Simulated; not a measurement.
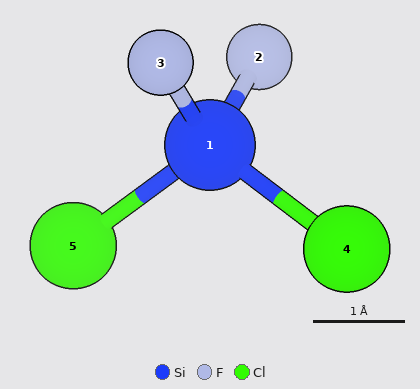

**Figure 1.** The structure as given in the input (ball-and-stick view, seen at a tilt; atoms are numbered from 1 in the order of the input). Bond lengths as drawn: Cl–Si 2.02 Å and F–Si 1.60 Å.

**Single-point calculation, with input and output: SiCl2F2**

SiCl2F2, multiplicity 3, computed with UKS r2SCAN-D4/def2-TZVP.

The geometry comes from this level: PBE0-D4/def2-SVP.

## Output
```
Functional definition: r2SCAN
  name "r2SCAN"
  cite "Furness, Kaplan, Ning, Perdew & Sun, J. Phys. Chem. Lett. 11, 8208 (2020) doi:10.1021/acs.jpclett.0c02405"
  cite "Furness, Kaplan, Ning, Perdew & Sun, J. Phys. Chem. Lett. 11, 9248 (2020) doi:10.1021/acs.jpclett.0c03077"
  parent r2scan
  parameter k0 = 0.174
  parameter k1 = 0.065
  parameter a1 = 4.9479
  exchange = r2scan_x(k0 = k0, k1 = k1, a1 = a1)
  correlation = r2scan_c
these checks for a lower state are left out or cut short: starts
1076 factors; their error is unknown
mean field evaluation 1: about -38354.7010 eV, gradient 7.1e0 eV
mean field evaluation 2: about -38354.7506 eV, gradient 1.2e-1 eV
mean field evaluation 4: about -38354.7431 eV, gradient 7.5e-3 eV
mean field evaluation 8: about -38354.7431 eV, gradient 6.9e-5 eV
mean field -38354.74314396 eV, -1409.5108127618 hartree, gradient 1.0e-5 eV, S^2 2.006705; 0 other end points of the search recorded, 0 dependent functions left out
reference -38354.74315402 eV, -1409.5108131316 hartree; 34, 32 occupied and 139, 141 virtual orbitals, 1076 factors
Total energy: -38354.77952431 eV, -1409.5121497149 hartree
Checks for a lower state left out: starts
```

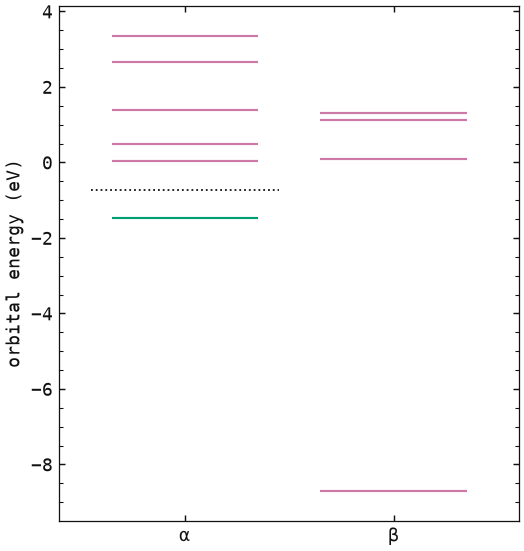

**Figure 2.** Orbital energies near the frontier for α and β spins; the dotted line parts filled from empty levels, and levels within 0.02 eV of each other stand side by side. α: highest filled −1.48 eV, lowest empty 0.03 eV, 1.51 eV apart; β: highest filled −9.26 eV, lowest empty −8.70 eV, 0.56 eV apart.

This output came from the following input.

## Input file
```yaml
crystal:
  periodic: [false, false, false]
  atoms:
    - {symbol: Si, position_ang: [0.062104, -0.000259, 0.043267]}
    - {symbol: F, position_ang: [0.099275, -0.015235, 1.639720]}
    - {symbol: F, position_ang: [1.572677, 0.006943, -0.474797]}
    - {symbol: Cl, position_ang: [-0.869766, 1.674612, -0.588488]}
    - {symbol: Cl, position_ang: [-0.864290, -1.666061, -0.619713]}
basis:
  gaussian: {orbitals: def2-TZVP, initial_orbitals: start.molden}
magnetization: {spin_polarized: true, initial_magnetization: 2}
hamiltonian: {xc: r2scan, dispersion: d4}
scf: {omitted_lower_state_checks: [starts]}
output: {orbitals: {seedname: orbitals}}
```

Run as:
```bash
dft run in.yaml --threads 4 --pin off --events-out ev --progress --plain --max-ram 3916MiB
```

## Results in brief

| quantity | value |
| --- | --- |
| outcome | converged |
| total energy | −38354.7795 eV |
| mean-field energy | −38354.7432 eV |
| dispersion energy | −0.0364 eV |
| ⟨S²⟩ | 2.007 |
| SCF solution under orbital rotations | stable |
| HOMO (either spin) | −1.48 eV |
| LUMO (either spin) | −8.70 eV |
| hardware | 4 threads of Arm Neoverse V2, 23 GiB of memory available, shared host |
| wall time | 13 s (CPU time 48 s) |
| peak memory | 0.46 GiB |
